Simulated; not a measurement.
## The (110) face of bcc W (6-atom slab): surface electronic structure

How far below the vacuum do the levels of the (110) face of bcc W (6-atom slab) lie, and where along the normal do they sit? Spin–orbit coupling is left out of the bands unless a step names it.

What experiments report for this system:
- Work function, clean W(110), literature thermionic value: 5.25 eV (thermionic emission (literature); single crystal used for calibration; Literature thermionic value used here to calibrate the spectrometer). Quoted in “Viable thermionic emission from graphene-covered metals”, 2012, arxiv:1204.5260.
- Relaxation, clean W(110), change of second interlayer spacing d23: 0 % (earlier experiment quoted in table; clean W(110) surface; quoted from earlier experiment, printed as 0 without uncertainty; caption gives percentage of the bulk lattice constant). Quoted in “Strain relaxation in small adsorbate islands: O on W(110)”, 2008, arxiv:0804.3953.
- Band energy, binding energy below Fermi level of the surface-state Dirac point at kx = 0.40 A^-1, ky = 0, in the projected bulk gap: 0.84 eV (spin-resolved time-of-flight momentum microscopy (ARPES); clean W(110) single-crystal surface; Crossing energy read from momentum-microscopy sections; another surface band crosses the cone slightly below the Dirac point.). “Spin texture of time-reversal symmetry invariant surface states on W(110)”, 2016, pmc:4942615.

Program: an electronic-structure code. Level of theory: DFT, PBEsol, plane-wave PAW, scalar-relativistic; PAW set soft_1. Results are calculated unless marked as measured.

**1. The starting structure**

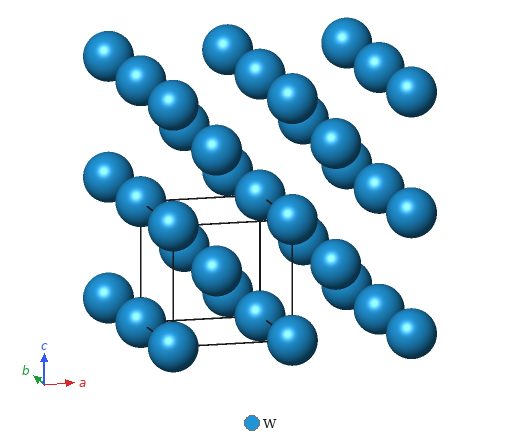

The cell as given, slightly off an axis (tungsten blue). 2×2×2 cells are drawn. This picture shows the conventional cell, with its axes. Some periodic images of atoms are drawn too.

**2. The crystal that the slab is cut from**

The crystal itself, as given and without relaxation, is the reference for what the surface changes.

Contents of input.yaml:

```yaml
crystal:
  lattice:
    - [-1.582345, 1.582345, 1.582345]
    - [1.582345, -1.582345, 1.582345]
    - [1.582345, 1.582345, -1.582345]
  atoms:
    - { symbol: W, position: [0.0, 0.0, 0.0] }
kpoints:
  mp_grid: { grid: [10, 10, 10] }
scf:
  occupations: { method: fermi_dirac, width: 0.05 }
  n_extra_bands: 4
hamiltonian:
  xc: pbesol
  pseudopotentials: { kind: paw, paw: { folder: soft_1 }, xc_functional: pbe }
output:
  forces: true
  stress: true
```

Launch:

```sh
dft run input.yaml --threads 4 --pin off --max-ram 14336MiB --backend cpu --events-out ev --progress --plain --runs-dir out
```

Numbers of over 12 decimals in the logs are rounded to 6 here.

The program printed:

```text
scf.n_extra_bands = 4 over 7 filled bands (N_el = 14.0): the run solves 11 bands
Engine: dft, x86_64-unknown-linux-gnu
Pseudopotentials: kind: paw
Pseudopotential: W, paw, valence charge 14, recommended cutoff 420 eV (normal), soft_1/W.paw
Functional definition: PBEsol
  exchange = pbesol_x
  correlation = pbesol_c
Crystal: 1 atoms, lattice volume = 15.848 Å³
Basis set: ecut = 420 eV, 321 PW (Γ), exchange–correlation on 40×40×40 points (8 copies of the dense FFT grid, shifted against one another)
Bands: 11, of which v1, the nominal top of the filled ones, is band 7 counted from 1 (6 counted from 0)
Symmetry: 48 space group operations
Space group: Im-3m (ITA 229), of the structure as read, at distance tolerance 2.5e-5 Å
k-points: 47 of 1000
Non-local potential: W, projectors of the file, l = 0: 3, l = 1: 2, l = 2: 2, l = 3: 1
PAW form: soft (Blöchl's): semilocal exchange-correlation on the pseudo side does not see the compensation charge
PAW frozen core: W, regenerated for the run's functional, and the local potential with it (the file was generated under x = pbe(κ = 0.804, μ = 0.219515), c = pbe(β = 0.066725))
PAW one-centre angular grid: W, 590 points (default); XC on 64 Gauss nodes
Initial density: superposition of atomic densities (chi_scale 0.1, normalization cell)
Initial wavefunctions: pseudopotential atomic-orbital guess
Functional: x = pbesol(κ = 0.804, μ = 0.123457), c = pbesol(β = 0.046)
SCF iter   1: F=—  HF=-10257.802639 eV  |F-HF|=—  |Δ(HF+E_count)|=         —  Δρ=6.34e-2  dr2=5.59e-1  ethr=3.10e-3  ⟨swp⟩=5.2  Hψ=2705  notcnv=0
preconditioner: auto → none  [insulator: Δε(μ)=0.199 eV  Ē_g=9.272 eV  σ=0.050 eV  W_gap=0.75  n_scr=0 (ndim 8)  ℏωp=22.8 eV  f_vac=0.000  D(μ)=0.41/eV (n_scr^D=0)  ε∞_Penn≈7.1]
SCF iter   2: F=—  HF=-10257.586806 eV  |F-HF|=—  |Δ(HF+E_count)|=   2.16e-1  Δρ=2.24e-2  dr2=3.54e-2  ethr=3.10e-3  ⟨swp⟩=2.7  Hψ=1224  notcnv=0  defer=3
SCF iter   3: F=—  HF=-10257.577107 eV  |F-HF|=—  |Δ(HF+E_count)|=   9.70e-3  Δρ=6.49e-3  dr2=2.05e-3  ethr=2.53e-4  ⟨swp⟩=2.6  Hψ=804  notcnv=0  defer=3
SCF iter   4: F=—  HF=-10257.576620 eV  |F-HF|=—  |Δ(HF+E_count)|=   4.87e-4  Δρ=2.06e-4  dr2=1.41e-6  ethr=1.47e-5  ⟨swp⟩=1.0  Hψ=514  notcnv=0  defer=3
SCF iter   5: F=—  HF=-10257.576618 eV  |F-HF|=—  |Δ(HF+E_count)|=   1.33e-6  Δρ=3.07e-5  dr2=4.35e-8  ethr=7.14e-10  ⟨swp⟩=4.4  Hψ=1727  notcnv=0
SCF iter   6: F=-10257.576618 eV  HF=-10257.576618 eV  |F-HF|=1.07e-10  |Δ(HF+E_count)|=   1.01e-8  Δρ=1.28e-6  dr2=1.39e-10  ethr=3.11e-10  ⟨swp⟩=2.0  Hψ=1615  notcnv=0
SCF 1 converged in 6 iterations: F = -10257.576618 eV  dr2 = 1.39e-10
  greatest PAW one-centre occupation: 0.999 electrons in one spin orbital (limit 2), on the W atom at site 0 (counted from 0), in its partial waves of l = 0
SCF converged after 6 iterations
Free energy (F): -10257.576618 eV
Harris-Foulkes:  -10257.576618 eV  (|F-HF|=1.07e-10)
Internal energy: -10257.572349 eV  (E = F + TS)
E sigma→0 (E₀):  -10257.574484 eV
Entropy (-TS):   -0.004270 eV (-4.270 meV/atom)
Fermi energy:    22.387113 eV
--- Per-component energies (eV) ---
  E_band       = -86.469624
  E_kinetic    = 421.574843
  E_local      = -543.573687  (includes V_loc(G=0)·N_el)
  E_nonlocal   = -22.856484
  E_hartree    = 227.057360
  E_xc         = -265.957155
  E_vxc        = -231.170949  (∫ρ·V_xc dr)
  E_paw        = -8451.270554  (= ΣΔE_a)
  E_vpaw       = -164.558505  (= ΣTr[D̂ρ^β])
  E_aug_tail   = 0.000148  (compensation charges beyond the density's cutoff)
  E_ewald      = -1622.768677
  E_core_change = 0.221858  (= ΣΔE_core)
  E_smearing   = -0.004270  (= −TS)
  E_closure    = 0.000000  (closes the sum)
  Σ components = -10257.576618   (vs F -10257.576618, Δ=0.00e0)
--- Forces (eV/Å), atoms counted from 1 ---
  atom   1  W      0.00000000    -0.00000000     0.00000000
  max |Σ_I F_I| component: 1.52e-31 eV/Å
--- Stress (GPa, compression-positive) ---
       -2.843132      -0.000000       0.000000
       -0.000000      -2.843132       0.000000
        0.000000       0.000000      -2.843132
  P = ⅓ Tr σ = -2.8431 GPa (-28.431 kbar)
```

It took 0.84 s on 4 threads of Intel Xeon at 2.50GHz (Skylake/Cascade Lake), shared host; peak memory 0.29 GiB; 1.6 s of CPU time.

This step gave:

| Item | Value |
| --- | --- |
| free energy | -10257.5766 eV |
| energy at zero smearing | -10257.5745 eV |
| smearing term TS | 0.004270 eV |
| Fermi energy | 22.39 eV |
| symmetry operations | 48 |
| pressure | -2.843 GPa |

At -2.8 GPa the cell is away from the equilibrium volume of this level: left free, it would shrink.

**3. Relaxing the atoms**

System of this step: W. The cell holds 6 atoms: 6 W. Its edges and angles: a = 2.741 Å, b = 4.476 Å, c = 27.189 Å, α = 90.0°, β = 90.0°, γ = 144.7°. It derives from W. How the cell was made: stoichiometric; both faces alike. Regions: L1, 1 atom (1 W); L2, 1 atom (1 W); L3, 1 atom (1 W); mid, 1 atom (1 W); rest, 2 atoms (2 W). Vacuum lies along c.

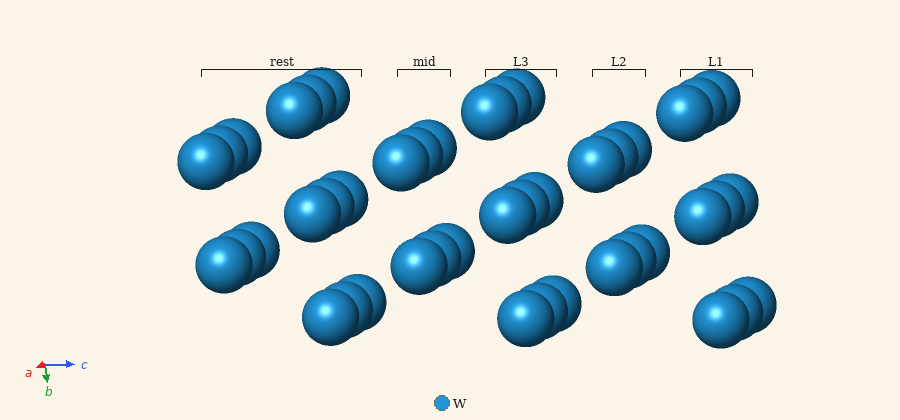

The cell of this step (tungsten blue). 2×2×1 cells are drawn. Some periodic images of atoms are drawn too.

Levels and vacuum steps follow bond lengths, so the atoms are relaxed first. 2 atoms are held to stand for the bulk.

Contents of input.yaml:

```yaml
crystal:
  lattice:
    - [2.7407019351, 0.0, 0.0]
    - [-3.6542692468, 2.5839585647, 0.0]
    - [0.0, 0.0, 27.1888687968]
  atoms:
    - { symbol: W, position: [1.0, 1.0, 0.70576194] }
    - { symbol: W, position: [1.0, 0.5, 0.623457164] }
    - { symbol: W, position: [1.0, 1.0, 0.541152388] }
    - { symbol: W, position: [1.0, 0.5, 0.458847612] }
    - { symbol: W, position: [1.0, 1.0, 0.376542836] }
    - { symbol: W, position: [1.0, 0.5, 0.29423806] }
kpoints:
  mp_grid: { grid: [18, 18, 1] }
scf:
  occupations: { method: fermi_dirac, width: 0.05 }
  n_extra_bands: 8
hamiltonian:
  xc: pbesol
  pseudopotentials: { kind: paw, paw: { folder: soft_1 }, xc_functional: pbe }
output:
  forces: true
  write_potential: true
  volumetric_format: []
relax:
  f_tol: 0.03
  max_steps: 45
  constraints: [{ sites: [2, 3] }]
```

The program printed:

```text
[...]
Crystal: 6 atoms, lattice volume = 192.548 Å³
Basis set: ecut = 420 eV, 3821 PW (Γ), exchange–correlation on 40×60×384 points (8 copies of the dense FFT grid, shifted against one another)
Bands: 50, of which v1, the nominal top of the filled ones, is band 42 counted from 1 (41 counted from 0)
Symmetry: 8 space group operations
[...]
k-points: 91 of 324
[...]
SCF iter   1: F=—  HF=-61544.676867 eV  |F-HF|=—  |Δ(HF+E_count)|=         —  Δρ=4.85e-2  dr2=2.45e1  ethr=3.10e-3  ⟨swp⟩=9.9  Hψ=22584  notcnv=0  defer=2
[...]
SCF iter   8: F=-61542.258348 eV  HF=-61542.258349 eV  |F-HF|=1.28e-6  |Δ(HF+E_count)|=   3.36e-8  Δρ=2.67e-5  dr2=3.99e-6  ethr=2.68e-8  ⟨swp⟩=14.1  Hψ=43630  notcnv=0
SCF 1 converged in 8 iterations: F = -61542.258348 eV  dr2 = 3.99e-6
  Residual-converged pass: ⟨swp⟩=1.0  Hψ=4916  notcnv=0  max |occ|·‖R‖ = 7.1e-9 eV (tolerance 1.0e-8 eV)  dr2=3.99e-6  dr2_onsite=2.49e-8  max |Δocc| = 1.5e-9
[...]
relax step   1: F+E_penalty+E_count = -61542.25834806 eV  Δ(F+E_penalty+E_count) = +0.000e0 eV  max|allowed force component| = 8.440e-1 eV/Å  Δτ_max = 0.0000 Å  (8 SCF iters, dr2 threshold 2.25e-5 eV, accepted)
[...]
iter 1 solved again at ethr=2.03e-3 eV; its pass at ethr=3.10e-3 eV (dr2=1.70e0 eV) is discarded
[...]
SCF iter   6: F=-61542.157002 eV  HF=-61542.156998 eV  |F-HF|=4.23e-6  |Δ(HF+E_count)|=   7.37e-5  Δρ=6.66e-5  dr2=1.09e-5  ethr=5.30e-8  ⟨swp⟩=12.0  Hψ=46500  notcnv=0
SCF 2 converged in 6 iterations: F = -61542.157002 eV  dr2 = 1.09e-5
[...]
relax step   2: F+E_penalty+E_count = -61542.15700199 eV  Δ(F+E_penalty+E_count) = +1.013e-1 eV  max|allowed force component| = 1.693e0 eV/Å  Δτ_max = 0.1948 Å  (6 SCF iters, dr2 threshold 4.45e-5 eV, rejected (line search))
[...]
SCF iter   8: F=-61542.341689 eV  HF=-61542.341689 eV  |F-HF|=6.94e-9  |Δ(HF+E_count)|=   1.96e-7  Δρ=2.56e-6  dr2=3.13e-8  ethr=1.19e-10  ⟨swp⟩=12.1  Hψ=35507  notcnv=0
SCF 3 converged in 8 iterations: F = -61542.341689 eV  dr2 = 3.13e-8
relax step   3: F+E_penalty+E_count = -61542.34168882 eV  Δ(F+E_penalty+E_count) = -8.334e-2 eV  max|allowed force component| = 2.451e-1 eV/Å  Δτ_max = 0.0949 Å  (8 SCF iters, accepted)
[...]
relax step   4: F+E_penalty+E_count = -61542.34440684 eV  Δ(F+E_penalty+E_count) = -2.718e-3 eV  max|allowed force component| = 8.375e-2 eV/Å  Δτ_max = 0.0300 Å  (6 SCF iters, dr2 threshold 3.76e-6 eV, accepted)
SCF iter   1: F=—  HF=-61542.346250 eV  |F-HF|=—  |Δ(HF+E_count)|=         —  Δρ=1.35e-3  dr2=2.67e-2  ethr=3.51e-4  ⟨swp⟩=2.2  Hψ=6981  notcnv=0  defer=64
[...]
SCF iter   6: F=-61542.345593 eV  HF=-61542.345593 eV  |F-HF|=7.36e-9  |Δ(HF+E_count)|=   3.30e-7  Δρ=4.03e-6  dr2=6.98e-8  ethr=1.19e-10  ⟨swp⟩=12.3  Hψ=37031  notcnv=0
SCF 5 converged in 6 iterations: F = -61542.345593 eV  dr2 = 6.98e-8
relax step   5: F+E_penalty+E_count = -61542.34559341 eV  Δ(F+E_penalty+E_count) = -1.187e-3 eV  max|allowed force component| = 1.540e-3 eV/Å  Δτ_max = 0.0122 Å  (6 SCF iters, accepted)
NSCF: frozen V_eff on 91 k-points
the band table was solved once a step of the walk had ended and its energy, with any forces and stress, was formed, with the checks that follow a solve (22878 applications of the Hamiltonian). They found nothing against the state; the energy, forces and stress were not computed again (output.eigenvalues in the input reference)
WARN: The output density's exchange-correlation potential varies sharply where the density is thin. Do not read a vacuum level from v_tot or v_xc, or from such a field of the output density. On a cell that repeats whose density bears no net charge and no dipole along the vacuum's axis use v_es (v_loc + v_h of the components); under efield.dipole_correction with no amplitude use v_es + v_field, which holds any externa [...]
SCF converged after 6 iterations
Free energy (F): -61542.345593 eV
[...]
Internal energy: -61542.312126 eV  (E = F + TS)
E sigma→0 (E₀):  -61542.328860 eV
Entropy (-TS):   -0.033468 eV (-5.578 meV/atom)
Fermi energy:    8.582727 eV
[...]
--- Forces (eV/Å), atoms counted from 1 ---
  atom   1  W     -0.00000000     0.00000000     0.00059141
  atom   2  W      0.00000000    -0.00000000     0.00153989
  atom   3  W      0.00000000    -0.00000000    -0.14501381
  atom   4  W     -0.00000000     0.00000000     0.14501381
  atom   5  W     -0.00000000     0.00000000    -0.00153989
  atom   6  W      0.00000000    -0.00000000    -0.00059141
  max |Σ_I F_I| component: 2.29e-17 eV/Å
--- Band table (eV; the first three rows and the last of 91) ---
  k-point 0: bands = [... 38 lower, 7.3871, 7.3966, 7.4569, 7.4718, 8.1241, 8.7348, 9.3576, 9.4694, ... 4 higher]
  k-point 1: bands = [... 38 lower, 7.2708, 7.3192, 7.4632, 7.6521, 8.2751, 8.5572, 9.1155, 9.5970, ... 4 higher]
  k-point 2: bands = [... 38 lower, 7.0561, 7.1383, 7.7522, 7.8938, 8.1961, 8.4762, 8.7289, 9.8562, ... 4 higher]
  k-point 90: bands = [... 38 lower, 8.8897, 9.1423, 9.2462, 9.6854, 9.8777, 10.3467, 10.4882, 11.1124, ... 4 higher]
--- Relaxed structure (5 steps of the walk, 4 accepted, 0 SCFs on fresh bases) ---
  F+E_penalty+E_count = -61542.34559341 eV   max|allowed force component| = 1.540e-3 eV/Å
  atoms:
    - { symbol: W, position: [1.0, 1.000000, 0.701925] }
    - { symbol: W, position: [1.0, 0.5, 0.623211] }
    - { symbol: W, position: [1.0, 1.000000, 0.541152388] }
    - { symbol: W, position: [1.0, 0.5, 0.458848] }
    - { symbol: W, position: [1.0, 1.000000, 0.376789] }
    - { symbol: W, position: [1.0, 0.5, 0.298075] }
```

Elapsed: 2 min, on 4 threads; peak memory 1 GiB.

Step by step:

| step | energy less that of the first step (eV) | largest force component (eV/Å) |
| --- | --- | --- |
| 1 | 0.0000 | 0.8440 |
| 2 | 0.1013 | 1.6925 |
| 3 | -0.0833 | 0.2451 |
| 4 | -0.0861 | 0.0838 |
| 5 | -0.0872 | 0.0015 |

Relaxation step 2 was tried and not accepted.

The run keeps the 8 symmetry operations that it works with, so distortions that break them were not tested.

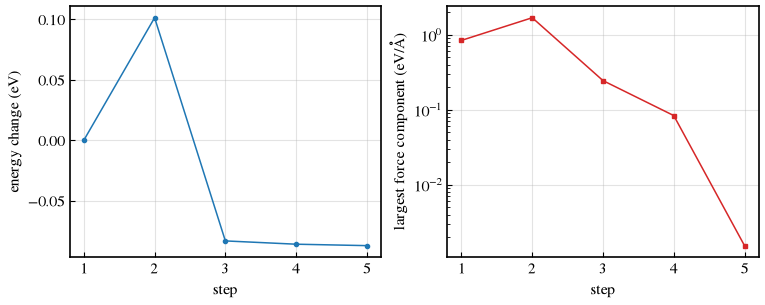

Energy and largest force along the relaxation.

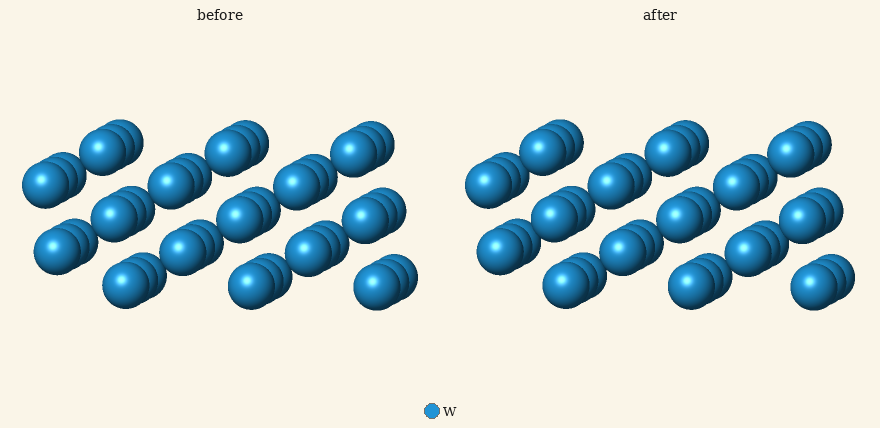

Before and after, at one scale.

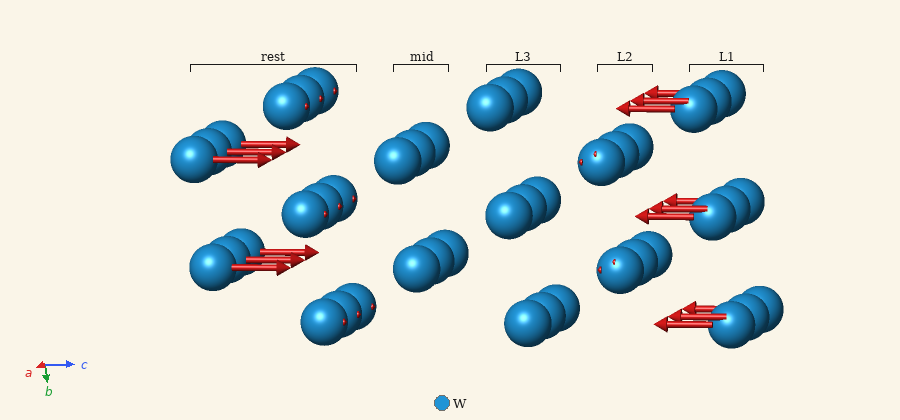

Displacements in the relaxation, exaggerated; the longest in the cell stands for 0.10 Å. 2×2×1 cells are drawn. Some periodic images of atoms are drawn too.

The atoms that moved most (Å):

| atom | dx | dy | dz | length |
| --- | --- | --- | --- | --- |
| W1 | 0.000 | 0.000 | -0.104 | 0.104 |
| W6 | 0.000 | 0.000 | 0.104 | 0.104 |
| W2 | 0.000 | 0.000 | -0.007 | 0.007 |
| W5 | 0.000 | 0.000 | 0.007 | 0.007 |

The relaxed structure:

```xyz
6
Lattice="2.7407 0.0000 0.0000 -3.6543 2.5840 0.0000 0.0000 0.0000 27.1889" Properties=species:S:1:pos:R:3
W    -0.9136    2.5840   19.0846
W     0.9136    1.2920   16.9444
W    -0.9136    2.5840   14.7133
W     0.9136    1.2920   12.4755
W    -0.9136    2.5840   10.2445
W     0.9136    1.2920    8.1043
```

Numbers from this step:

```yaml
free_energy: -61542.3456 eV
energy_at_zero_smearing: -61542.3289 eV
smearing_term_ts: 0.03347 eV
fermi_energy: 8.583 eV
symmetry_operations: 8
work_function_upper_face: 4.891 eV
work_function_lower_face: 4.891 eV
```

The relaxation ends 15 meV an atom lower, with a largest force component of 0.0015 eV/Å on the free atoms.

[end of part 1 of 3]

[Logs are printed without paths, hosts, clocks, repeated set-up lines and the standing remarks that a program may print on its own settings, such as how far it seeks lower states.]

[Hosts, paths, dates, database ids (printed as entryN), source tags and the programs' standing remarks are cut or masked in the printed files.]

[Maps of the electrostatic potential energy from the program leave out the sawtooth potential of an applied field or a dipole correction, so their vacuum need not be flat; work functions include it.]
